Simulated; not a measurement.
## Charge state −1 of vanadium_Ca in CaC2 (C2/m)

Wanted: the geometry of vanadium_Ca at charge −1 in CaC2 (C2/m), and the states that it brings. We take a cell of 48 host atoms with 1 Ca taken out and 1 V put in.

Program: an electronic-structure code. Level of theory: plane-wave PAW DFT, r2SCAN; relaxation and single points of a defect supercell at fixed charge in a uniform background. Results are calculated unless marked as measured.

## Step 1: The structure

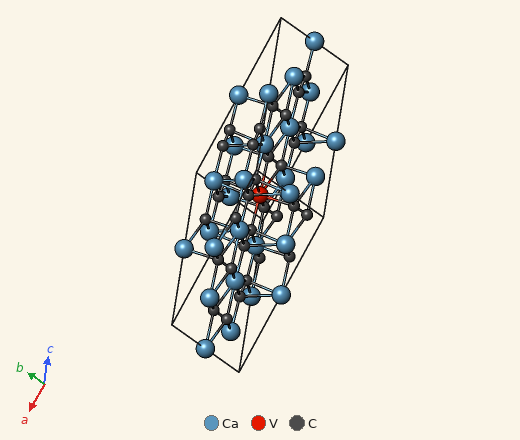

The starting structure, seen from a free direction (calcium blue, vanadium red, carbon dark grey). Some periodic images of atoms are drawn too.

The cell holds 48 atoms: 15 Ca, 1 V and 32 C. Cell: a = 12.318 Å, b = 9.470 Å, c = 12.318 Å, α = 98.9°, β = 143.8°, γ = 95.5°. It derives from CaC2 (space group C2/m). Nearest the centre at fractional (0.627, 0.525, 0.398): V6 at 0.00 Å, C45 at 2.56 Å, C23 at 2.60 Å, C19 at 2.60 Å, C44 at 2.71 Å, C48 at 2.71 Å, C27 at 2.75 Å, C22 at 2.78 Å. The cell carries charge −1.

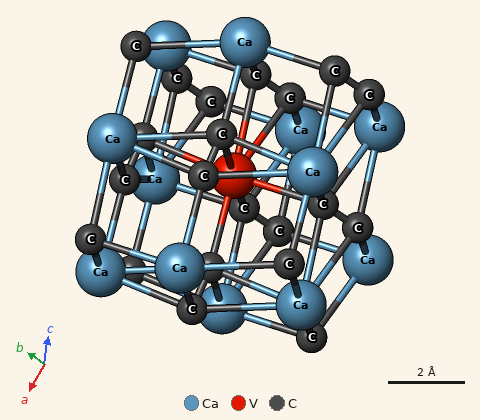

The atoms within 5 Å of the centre.

The host's dielectric constants go in as inputs: principal values (3.70, 4.21, 4.34) for the electrons alone, principal values (8.41, 9.15, 10.14) with the ions, from a response run on this crystal (DFPT, PBEsol) at that run's own cell.

The cell's shortest repeat is 7.6 Å.

The run is spin-polarised, with the moment locked to 2 μB.

## Step 2: Relaxation, r2SCAN

Random displacements of about 0.08 Å break the site symmetry at the start, so that the relaxation can reach a distorted minimum if there is one. Forces are taken at the zone centre alone. The cell holds 1 electron more than the neutral one, with a uniform background that keeps it neutral on the whole. The moment is locked at 2 μB to get this spin state; other moments, where tried, are runs of their own.

qm1_M2.relax_smeared/input.yaml reads:

```yaml
crystal:
  lattice:
    - [-9.32781362, 3.82400984, 7.07867498]
    - [4.99583737, -3.82400984, 7.07762344]
    - [9.32781362, 3.82400984, -7.07867498]
  atoms:
    - { symbol: Ca, position: [0.12671303, 0.02516184, 0.39844882] }
    - { symbol: Ca, position: [0.12671303, 0.52516184, 0.89844882] }
    - { symbol: Ca, position: [0.37671303, 0.27516184, 0.89844882] }
    - { symbol: Ca, position: [0.37671303, 0.77516184, 0.39844882] }
    - { symbol: Ca, position: [0.62671303, 0.02516184, 0.89844882] }
    - { symbol: V, position: [0.62671303, 0.52516184, 0.39844882], spin: 2.0 }
    - { symbol: Ca, position: [0.87671303, 0.27516184, 0.39844882] }
    - { symbol: Ca, position: [0.87671303, 0.77516184, 0.89844882] }
    - { symbol: Ca, position: [0.12328697, 0.22483816, 0.10155118] }
    - { symbol: Ca, position: [0.12328697, 0.72483816, 0.60155118] }
    - { symbol: Ca, position: [0.37328697, 0.47483816, 0.60155118] }
    - { symbol: Ca, position: [0.37328697, 0.97483816, 0.10155118] }
    - { symbol: Ca, position: [0.62328697, 0.22483816, 0.60155118] }
    - { symbol: Ca, position: [0.62328697, 0.72483816, 0.10155118] }
    - { symbol: Ca, position: [0.87328697, 0.47483816, 0.10155118] }
    - { symbol: Ca, position: [0.87328697, 0.97483816, 0.60155118] }
    - { symbol: C, position: [0.03211704, 0.07170391, 0.53958688] }
    - { symbol: C, position: [0.03211704, 0.57170391, 0.03958688] }
    - { symbol: C, position: [0.28211704, 0.32170391, 0.03958688] }
    - { symbol: C, position: [0.28211704, 0.82170391, 0.53958688] }
    - { symbol: C, position: [0.53211704, 0.07170391, 0.03958688] }
    - { symbol: C, position: [0.53211704, 0.57170391, 0.53958688] }
    - { symbol: C, position: [0.78211704, 0.32170391, 0.53958688] }
    - { symbol: C, position: [0.78211704, 0.82170391, 0.03958688] }
    - { symbol: C, position: [0.21788296, 0.17829609, 0.96041312] }
    - { symbol: C, position: [0.21788296, 0.67829609, 0.46041312] }
    - { symbol: C, position: [0.46788296, 0.42829609, 0.46041312] }
    - { symbol: C, position: [0.46788296, 0.92829609, 0.96041312] }
    - { symbol: C, position: [0.71788296, 0.17829609, 0.46041312] }
    - { symbol: C, position: [0.71788296, 0.67829609, 0.96041312] }
    - { symbol: C, position: [0.96788296, 0.42829609, 0.96041312] }
    - { symbol: C, position: [0.96788296, 0.92829609, 0.46041312] }
    - { symbol: C, position: [0.02911386, 0.25509766, 0.22598379] }
    - { symbol: C, position: [0.02911386, 0.75509766, 0.72598379] }
    - { symbol: C, position: [0.27911386, 0.00509766, 0.22598379] }
    - { symbol: C, position: [0.27911386, 0.50509766, 0.72598379] }
    - { symbol: C, position: [0.52911386, 0.25509766, 0.72598379] }
    - { symbol: C, position: [0.52911386, 0.75509766, 0.22598379] }
    - { symbol: C, position: [0.77911386, 0.00509766, 0.72598379] }
    - { symbol: C, position: [0.77911386, 0.50509766, 0.22598379] }
    - { symbol: C, position: [0.22088614, 0.49490234, 0.77401621] }
    - { symbol: C, position: [0.22088614, 0.99490234, 0.27401621] }
    - { symbol: C, position: [0.47088614, 0.24490234, 0.77401621] }
    - { symbol: C, position: [0.47088614, 0.74490234, 0.27401621] }
    - { symbol: C, position: [0.72088614, 0.49490234, 0.27401621] }
    - { symbol: C, position: [0.72088614, 0.99490234, 0.77401621] }
    - { symbol: C, position: [0.97088614, 0.24490234, 0.27401621] }
    - { symbol: C, position: [0.97088614, 0.74490234, 0.77401621] }
  host:
    repeats: [1, 1, 1]
    atoms:
      - { symbol: Ca, position: [0.12671303, 0.02516184, 0.39844882] }
      - { symbol: Ca, position: [0.12671303, 0.52516184, 0.89844882] }
      # ... 46 more atoms of the perfect host
total_charge: -1
basis:
  ecutwfc: 500
  xc_grid: 2
hamiltonian:
  xc: r2scan
kpoints:
  mp_grid: { grid: [1, 1, 1] }
magnetization:
  spin_polarized: true
  initial_magnetization: 2
  spin_locking: { lock_magnetization: hard }
scf:
  occupations: { method: fermi_dirac, width: 0.01 }
  max_iter: 60
output:
  forces: true
  charged_corrections:
    epsilon: [[4.32, 0.0, -0.05], [0.0, 3.7, 0.0], [-0.05, 0.0, 4.23]]
    static_epsilon: [[8.89, 0.0, 0.78], [0.0, 9.15, 0.0], [0.78, 0.0, 9.66]]
    defect_position: [0.626713, 0.525162, 0.398449]
relax:
  f_tol: 0.01
  max_steps: 80
  random_displacement: { amplitude: 0.08, seed: 8 }
checkpoint:
  write: "../qm1_M2.relax_smeared.run"
  compress: false
  write_wavefunctions: true
  write_every: 100000
```

On the command line:

```console
$ dft run input.yaml --threads 4 --pin off --max-ram 7536MiB --backend cpu --events-out ev --progress --plain --runs-dir out
```

Numbers of over 12 decimals in the logs are rounded to 6 here.

The log of the run:

```text
[... repeated set-up lines and file paths are left out, and long positions are rounded to six places ...]
Warning: This run holds its total moment fixed (magnetization.spin_locking.lock_magnetization: hard) and mixes its density by anderson or broyden (scf.mixing.algorithm, typed or taken by auto). [...]
Engine: dft, x86_64-unknown-linux-gnu
Pseudopotentials: kind: paw
Pseudopotential: Ca, paw, valence charge 10, recommended cutoff 500 eV (meta_gga), Ca.paw
Pseudopotential: V, paw, valence charge 13, recommended cutoff 500 eV (meta_gga), V.paw
Pseudopotential: C, paw, valence charge 4, recommended cutoff 500 eV (meta_gga), C.paw
Functional definition: r2SCAN
  parameter k0 = 0.174
  parameter k1 = 0.065
  parameter a1 = 4.9479
  exchange = r2scan_x(k0 = k0, k1 = k1, a1 = a1)
  correlation = r2scan_c
Crystal: 48 atoms, lattice volume = 775.377 Å³
Basis set: ecut = 500 eV, 19671 PW (Γ), exchange–correlation on 180×144×180 points (8 copies of the dense FFT grid, shifted against one another)
Bands: 195, of which v1, the nominal top of the filled ones, is band 146 counted from 1 (145 counted from 0)
Symmetry: 1 space group operations
k-points: 1
Non-local potential: Ca, projectors of the file, l = 0: 3, l = 1: 2, l = 2: 2
Non-local potential: V, projectors of the file, l = 0: 3, l = 1: 2, l = 2: 3, l = 3: 1
Non-local potential: C, projectors of the file, l = 0: 2, l = 1: 2, l = 2: 1
PAW form: soft (Blöchl's): semilocal exchange-correlation on the pseudo side does not see the compensation charge
PAW frozen core: Ca, regenerated for the run's functional (the file was generated under x = pbe(κ = 0.804, μ = 0.219515), c = pbe(β = 0.066725))
PAW frozen core: V, regenerated for the run's functional (the file was generated under x = pbe(κ = 0.804, μ = 0.219515), c = pbe(β = 0.066725))
PAW frozen core: C, regenerated for the run's functional (the file was generated under x = pbe(κ = 0.804, μ = 0.219515), c = pbe(β = 0.066725))
PAW one-centre angular grid: Ca, 302 points (default); XC on 160 Gauss nodes
PAW one-centre angular grid: V, 590 points (default); XC on 160 Gauss nodes
PAW one-centre angular grid: C, 302 points (default); XC on 239 of its mesh's 2573 points in the sphere
Initial density: superposition of atomic densities (chi_scale 0.1, normalization cell, long waves kept (reshape's long-wave potential 0.23 eV rms))
Starting moments: Σ|m| = 2 μB on 1 of 48 sites
Initial wavefunctions: pseudopotential atomic-orbital guess
Functional: x = r2scan, c = r2scan; τ floored in thin density (d = 2e-4 eV/Å³)
SCF iter   1: F=—  HF=-38298.229228 eV  |F-HF|=—  |Δ(HF+E_count)|=         —  Δρ=4.28e-2 (↑4.28e-2 ↓4.24e-2)  dr2=6.32e1  dr2_τ=2.42e0  dr2_m=1.24e-1  M=2.000 μB ∫|m|=3.140 μB  β_m=1.00  ethr=3.10e-3  ⟨swp⟩=5.5  Hψ=1513  notcnv=0  defer=63
preconditioner: auto → Resta (q_TF=auto, 2.318 Å⁻¹)  ε∞=5.2  [insulator: Δε(μ)=0.025 eV  Ē_g=7.460 eV  σ=0.010 eV  W_gap=0.55  n_scr=168 (ndim 8)  ℏωp=15.3 eV  f_vac=0.000  D(μ)=34.98/eV (n_scr^D=326)  ε∞_Penn≈5.2]
spin=Collinear: Resta preconditioning applied to the charge; magnetization (m = ρ↑ − ρ↓) channel mixes plain (no charge-response kernel on spin).
SCF iter   2: F=—  HF=-38290.269639 eV  |F-HF|=—  |Δ(HF+E_count)|=    7.96e0  Δρ=2.96e-2 (↑2.96e-2 ↓2.87e-2)  dr2=2.28e1  dr2_τ=1.09e-1  dr2_m=3.63e-1  M=2.000 μB ∫|m|=3.962 μB  β_m=1.00  ethr=3.10e-3  ⟨swp⟩=3.0  Hψ=763  notcnv=0  defer=82  κ⁻¹=1.0e0(r=1)
SCF iter   3: F=—  HF=-38287.041887 eV  |F-HF|=—  |Δ(HF+E_count)|=    3.23e0  Δρ=1.52e-2 (↑1.42e-2 ↓1.52e-2)  dr2=5.41e0  dr2_τ=2.95e-2  dr2_m=4.04e-2  M=2.000 μB ∫|m|=4.211 μB  β_m=1.00  ethr=3.10e-3  ⟨swp⟩=2.5  Hψ=732  notcnv=0  defer=82  κ⁻¹=1.4e-1(r=2)
SCF iter   4: F=—  HF=-38287.208629 eV  |F-HF|=—  |Δ(HF+E_count)|=   1.67e-1  Δρ=6.60e-3 (↑5.94e-3 ↓6.60e-3)  dr2=1.10e0  dr2_τ=8.30e-3  dr2_m=8.09e-3  M=2.000 μB ∫|m|=4.242 μB  β_m=1.00  ethr=1.85e-3  ⟨swp⟩=2.0  Hψ=740  notcnv=0  defer=84  κ⁻¹=2.4e-2(r=3)
SCF iter   5: F=—  HF=-38287.451543 eV  |F-HF|=—  |Δ(HF+E_count)|=   2.43e-1  Δρ=2.98e-3 (↑2.98e-3 ↓2.89e-3)  dr2=2.86e-1  dr2_τ=2.50e-3  dr2_m=2.85e-3  M=2.000 μB ∫|m|=4.240 μB  β_m=1.00  ethr=3.76e-4  ⟨swp⟩=3.0  Hψ=702  notcnv=0  defer=84  κ⁻¹=2.2e-3(r=4)
SCF iter   6: F=—  HF=-38287.476311 eV  |F-HF|=—  |Δ(HF+E_count)|=         —  Δρ=1.22e-3 (↑1.21e-3 ↓1.22e-3)  dr2=4.95e-2  dr2_τ=6.16e-4  dr2_m=3.55e-4  M=2.000 μB ∫|m|=4.273 μB  β_m=1.00  ethr=9.81e-5  ⟨swp⟩=2.5  Hψ=553  notcnv=0  defer=84
Mixer restart at iter 6: flushing history
SCF iter   7: F=—  HF=-38287.482608 eV  |F-HF|=—  |Δ(HF+E_count)|=   6.30e-3  Δρ=8.89e-4 (↑8.67e-4 ↓8.89e-4)  dr2=2.55e-2  dr2_τ=3.07e-4  dr2_m=1.75e-4  M=2.000 μB ∫|m|=4.281 μB  β_m=1.00  ethr=1.70e-5  ⟨swp⟩=2.0  Hψ=550  notcnv=0  defer=84  κ⁻¹=1.0e0(r=1)
SCF iter   8: F=—  HF=-38287.491891 eV  |F-HF|=—  |Δ(HF+E_count)|=   9.28e-3  Δρ=4.84e-4 (↑4.34e-4 ↓4.84e-4)  dr2=1.08e-2  dr2_τ=5.86e-5  dr2_m=7.99e-5  M=2.000 μB ∫|m|=4.305 μB  β_m=1.00  ethr=8.75e-6  ⟨swp⟩=2.0  Hψ=680  notcnv=0  defer=84  κ⁻¹=2.6e-2(r=2)
SCF iter   9: F=—  HF=-38287.493401 eV  |F-HF|=—  |Δ(HF+E_count)|=   1.51e-3  Δρ=3.10e-4 (↑3.10e-4 ↓3.06e-4)  dr2=4.89e-3  dr2_τ=2.93e-5  dr2_m=8.17e-6  M=2.000 μB ∫|m|=4.308 μB  β_m=1.00  ethr=3.70e-6  ⟨swp⟩=2.0  Hψ=522  notcnv=0  defer=84  κ⁻¹=1.8e-2(r=3)
SCF iter  10: F=—  HF=-38287.494692 eV  |F-HF|=—  |Δ(HF+E_count)|=   1.29e-3  Δρ=2.12e-4 (↑1.40e-4 ↓2.12e-4)  dr2=1.23e-3  dr2_τ=8.44e-6  dr2_m=9.68e-5  M=2.000 μB ∫|m|=4.301 μB  β_m=1.00  ethr=1.67e-6  ⟨swp⟩=2.0  Hψ=598  notcnv=0  defer=84  κ⁻¹=6.1e-3(r=4)
SCF iter  11: F=—  HF=-38287.495093 eV  |F-HF|=—  |Δ(HF+E_count)|=   4.01e-4  Δρ=1.35e-4 (↑8.01e-5 ↓1.35e-4)  dr2=4.82e-4  dr2_τ=3.88e-6  dr2_m=2.51e-5  M=2.000 μB ∫|m|=4.295 μB  β_m=1.00  ethr=4.21e-7  ⟨swp⟩=2.0  Hψ=626  notcnv=0  defer=84  κ⁻¹=1.9e-3(r=5)
SCF iter  12: F=—  HF=-38287.495173 eV  |F-HF|=—  |Δ(HF+E_count)|=   8.01e-5  Δρ=5.07e-5 (↑4.56e-5 ↓5.07e-5)  dr2=6.12e-5  dr2_τ=9.46e-7  dr2_m=7.88e-7  M=2.000 μB ∫|m|=4.293 μB  β_m=1.00  ethr=1.65e-7  ⟨swp⟩=2.0  Hψ=675  notcnv=0  defer=84  κ⁻¹=6.4e-4(r=6)
SCF iter  13: F=—  HF=-38287.495169 eV  |F-HF|=—  |Δ(HF+E_count)|=   4.31e-6  Δρ=2.66e-5 (↑2.66e-5 ↓2.39e-5)  dr2=1.32e-5  dr2_τ=2.32e-7  dr2_m=2.60e-7  M=2.000 μB ∫|m|=4.293 μB  β_m=1.00  ethr=2.10e-8  ⟨swp⟩=4.5  Hψ=727  notcnv=0  defer=83  κ⁻¹=2.5e-4(r=7)
SCF iter  14: F=—  HF=-38287.495191 eV  |F-HF|=—  |Δ(HF+E_count)|=   2.24e-5  Δρ=1.16e-5 (↑1.16e-5 ↓1.05e-5)  dr2=3.13e-6  dr2_τ=3.49e-8  dr2_m=6.67e-8  M=2.000 μB ∫|m|=4.293 μB  β_m=1.00  ethr=4.53e-9  ⟨swp⟩=2.0  Hψ=682  notcnv=0  defer=83  κ⁻¹=2.3e-5(r=8)
[...]
relax step  12: F+E_penalty+E_count = -38292.98716425 eV  Δ(F+E_penalty+E_count) = -3.714e-3 eV  max|allowed force component| = 4.068e-2 eV/Å  Δτ_max = 0.0500 Å  (12 SCF iters, accepted)
relax step  13: F+E_penalty+E_count = -38292.98763549 eV  Δ(F+E_penalty+E_count) = -4.712e-4 eV  max|allowed force component| = 1.039e-1 eV/Å  Δτ_max = 0.0383 Å  (10 SCF iters, dr2 threshold 1.03e-7 eV, accepted)
relax step  14: F+E_penalty+E_count = -38292.98819956 eV  Δ(F+E_penalty+E_count) = -5.641e-4 eV  max|allowed force component| = 4.969e-2 eV/Å  Δτ_max = 0.0042 Å  (5 SCF iters, dr2 threshold 9.85e-6 eV, accepted)
relax step  15: F+E_penalty+E_count = -38292.98838890 eV  Δ(F+E_penalty+E_count) = -1.893e-4 eV  max|allowed force component| = 4.691e-3 eV/Å  Δτ_max = 0.0032 Å  (7 SCF iters, dr2 threshold 5.64e-7 eV, accepted)
iter 1 solved again at ethr=3.76e-11 eV; its pass at ethr=3.10e-3 eV (dr2=1.10e-7 eV) is discarded
SCF iter   1: F=—  HF=-38292.988389 eV  |F-HF|=—  |Δ(HF+E_count)|=         —  Δρ=1.98e-6 (↑1.98e-6 ↓1.91e-6)  dr2=1.21e-7  dr2_τ=7.60e-10  dr2_m=5.75e-10  M=2.000 μB ∫|m|=3.167 μB  β_m=1.00  ethr=3.76e-11  ⟨swp⟩=2.0  Hψ=1232  notcnv=0  defer=86
SCF iter   2: F=—  HF=-38292.988389 eV  |F-HF|=—  |Δ(HF+E_count)|=   6.06e-9  Δρ=1.46e-6 (↑1.46e-6 ↓1.43e-6)  dr2=6.01e-8  dr2_τ=4.85e-10  dr2_m=1.94e-10  M=2.000 μB ∫|m|=3.167 μB  β_m=1.00  ethr=3.76e-11  ⟨swp⟩=2.0  Hψ=537  notcnv=0  defer=86  κ⁻¹=1.0e0(r=1)
SCF iter   3: F=-38292.988389 eV  HF=-38292.988389 eV  |F-HF|=2.35e-8  |Δ(HF+E_count)|=   2.62e-8  Δρ=1.20e-6 (↑1.20e-6 ↓7.12e-7)  dr2=4.64e-8  dr2_τ=2.96e-10  dr2_m=1.07e-9  M=2.000 μB ∫|m|=3.167 μB  ethr=2.06e-11  ⟨swp⟩=2.0  Hψ=1080  notcnv=0
SCF 16 converged in 3 iterations: F = -38292.988389 eV  dr2 = 4.64e-8
relax step  16: F+E_penalty+E_count = -38292.98838919 eV  Δ(F+E_penalty+E_count) = -2.834e-7 eV  max|allowed force component| = 4.838e-3 eV/Å  Δτ_max = 0.0000 Å  (3 SCF iters, accepted)
NSCF: frozen V_eff on 1 k-points
the band table was solved once a step of the walk had ended and its energy, with any forces and stress, was formed, with the checks that follow a solve (1874 applications of the Hamiltonian). They found nothing against the state; [...]
iter 1 solved again at ethr=5.13e-12 eV; its pass at ethr=3.10e-3 eV (dr2=1.50e-8 eV) is discarded
SCF iter   1: F=—  HF=-38292.988389 eV  |F-HF|=—  |Δ(HF+E_count)|=         —  Δρ=6.89e-7 (↑6.89e-7 ↓6.44e-7)  dr2=1.60e-8  dr2_τ=2.19e-10  dr2_m=1.78e-10  M=2.000 μB ∫|m|=3.167 μB  β_m=1.00  ethr=5.13e-12  ⟨swp⟩=2.0  Hψ=1197  notcnv=0
SCF iter   2: F=-38292.988389 eV  HF=-38292.988389 eV  |F-HF|=8.61e-9  |Δ(HF+E_count)|=   4.90e-9  Δρ=7.41e-7 (↑7.41e-7 ↓5.69e-7)  dr2=2.22e-8  dr2_τ=7.68e-11  dr2_m=1.63e-10  M=2.000 μB ∫|m|=3.167 μB  ethr=5.13e-12  ⟨swp⟩=1.0  Hψ=897  notcnv=0
SCF 17 converged in 2 iterations: F = -38292.988389 eV  dr2 = 2.22e-8
NSCF: frozen V_eff on 1 k-points
the band table was solved once a step of the walk had ended and its energy, with any forces and stress, was formed, with the checks that follow a solve (1375 applications of the Hamiltonian). They found nothing against the state; [...]
SCF converged after 2 iterations
Stability not checked: this state was not tested for a lower state beside it, because the mixer in use, unlike msr1, does not test its closes by its own steps (another_mixer; see scf.mixing.algorithm and scf.lower_state_search)
Magnetization: 2.0000 μB (147.0000 up, 145.0000 down)
Absolute magnetization: 3.1738 μB (∫|ρ↑−ρ↓|, with the PAW one-centre terms)
Spin contamination: 0.2315 ħ² per cell (⟨S²⟩ above its minimum at these occupations)
Per-site moments (μB) at R_I (Å): [(-0.00343545, 1.056163), (-0.012631, 1.062353), (0.00103628, 1.067258), [... 45 left out ...]
Free energy (F): -38292.988389 eV
Harris-Foulkes:  -38292.988389 eV  (|F-HF|=8.61e-9)
Internal energy: -38292.988389 eV  (E = F + TS)
E sigma→0 (E₀):  -38292.988389 eV
Fermi energy:    7.124739 (↑ 6.786081, ↓ 7.124739) eV
--- Per-component energies (eV) ---
  E_band       = -2811.227979
  E_kinetic    = 7273.762131
  E_local      = -16544.316611  (includes V_loc(G=0)·N_el)
  E_nonlocal   = 1789.505179
  E_hartree    = 5423.297768
  E_xc         = -3673.989145
  E_vxc        = -5156.756388  (∫ρ·V_xc dr)
  E_paw        = -17294.133544  (= ΣΔE_a)
  E_vpaw       = -1322.132668  (= ΣTr[D̂ρ^β])
  E_aug_tail   = 0.000230  (compensation charges beyond the density's cutoff)
  E_vtau       = 302.109092  (kinetic-family band-sum trace: ∫τ·v_τ [+ j·A + Jᵃ·Aᵃ] dr)
  E_ewald      = -15262.745877
  E_core_change = -4.368520  (= ΣΔE_core)
  E_smearing   = -0.000000  (= −TS)
  E_closure    = -0.000000  (closes the sum)
  E_deformation_potential = -13.909617  (in the stress; not in F)
  Σ components = -38292.988389   (vs F -38292.988389, Δ=0.00e0)
--- Forces (eV/Å), atoms counted from 1 ---
  atom   1  Ca     0.00005807     0.00005658    -0.00078193
  atom   2  Ca     0.00060890     0.00014762    -0.00086363
  [... 3 atoms left out ...]
  atom   6  V     -0.00013243     0.00073526     0.00260813
  [... 12 atoms left out ...]
  atom  19  C     -0.00003188    -0.00016161    -0.00084445
  [... 2 atoms left out ...]
  atom  22  C     -0.00233862    -0.00019507    -0.00490724
  atom  23  C      0.00035889    -0.00001122    -0.00033425
  [... 3 atoms left out ...]
  atom  27  C      0.00384163    -0.00026644     0.00200920
  [... 6 atoms left out ...]
  atom  34  C     -0.00008156     0.00072178     0.00202934
  [... 3 atoms left out ...]
  atom  38  C     -0.00006253    -0.00025745     0.00181978
  [... 5 atoms left out ...]
  atom  44  C     -0.00018124     0.00059866    -0.00251323
  atom  45  C     -0.00168152    -0.00037870     0.00053656
  [... 2 atoms left out ...]
  atom  48  C     -0.00034965    -0.00030065    -0.00256013
  max |Σ_I F_I| component: 5.82e-3 eV/Å
--- Charged-cell corrections in eV (Makov–Payne, q = -1.000 e, ε = [[8.890, 0.000, 0.780], [0.000, 9.150, 0.000], [0.780, 0.000, 9.660]]) ---
  F (periodic)     = -38292.988389  (uncorrected; the corrections below are reported, never added to it)
  E_corr1          = +0.225504  (monopole, q²α_M/2ε̄L, of the cell on which ε is isotropic)
  F Makov-Payne    = -38292.762886  (F + E_corr1; no measured alignment; for a localised charge, not one spread in a band: unchecked)
  no potential alignment in this run, which stands beside a crystal: run the host's input off dft write-host-input, and read the two finished runs by dft place-levels (neither reads a slab, a wire or a sheet, whose cell leaves a vacuum)
--- Band table (eV) ---
  k-point 0 ↑: bands = ["-60.7430", "-36.3386", "-36.1517", "-36.1402", [... 187 left out ...] "11.3864", "11.3906", "11.4064", "11.4275"]
  k-point 0 ↓: bands = ["-58.5206", "-36.3542", "-36.1521", "-36.1402", [... 187 left out ...] "11.3941", "11.4083", "11.4425", "11.4492"]
--- Relaxed structure (16 steps of the walk, 14 accepted, 0 SCFs on fresh bases) ---
  F+E_penalty+E_count = -38292.98838919 eV   max|allowed force component| = 4.838e-3 eV/Å
  atoms:
    - { symbol: Ca, position: [0.129441, 0.024005, 0.395483] }
    - { symbol: Ca, position: [0.107408, 0.488211, 0.881676] }
    [... 3 atoms left out ...]
    - { symbol: V, position: [0.638326, 0.522398, 0.384967] }
    [... 12 atoms left out ...]
    - { symbol: C, position: [0.369898, 0.341435, 0.121825] }
    [... 2 atoms left out ...]
    - { symbol: C, position: [0.531370, 0.563942, 0.533483] }
    - { symbol: C, position: [0.720507, 0.341421, 0.472428] }
    [... 3 atoms left out ...]
    - { symbol: C, position: [0.464547, 0.419798, 0.456195] }
    [... 6 atoms left out ...]
    - { symbol: C, position: [0.011377, 0.769147, 0.713783] }
    [... 3 atoms left out ...]
    - { symbol: C, position: [0.556236, 0.769162, 0.258642] }
    [... 5 atoms left out ...]
    - { symbol: C, position: [0.449775, 0.707631, 0.246133] }
    - { symbol: C, position: [0.724077, 0.517909, 0.294759] }
    [... 2 atoms left out ...]
    - { symbol: C, position: [0.962360, 0.707636, 0.758726] }
```

Elapsed: 4.6 min, on 4 threads of Intel Xeon Platinum 8488C (Sapphire Rapids), shared host; peak memory 2.1 GiB.

(Part 1 of 2 ends here.)

[Logs are printed without paths, hosts, clocks, repeated set-up lines and the standing remarks that a program may print on its own settings, such as how far it seeks lower states.]

[Hosts, paths, dates, database ids (printed as entryN), source tags and the programs' standing remarks are cut or masked in the printed files.]

[A defect's name tells the site on which it was built; relaxed atoms can leave that site.]

[For some hosts the program warned that the k-mesh of the response run may be too coarse for force constants and the static dielectric constant; such warnings are not shown here.]
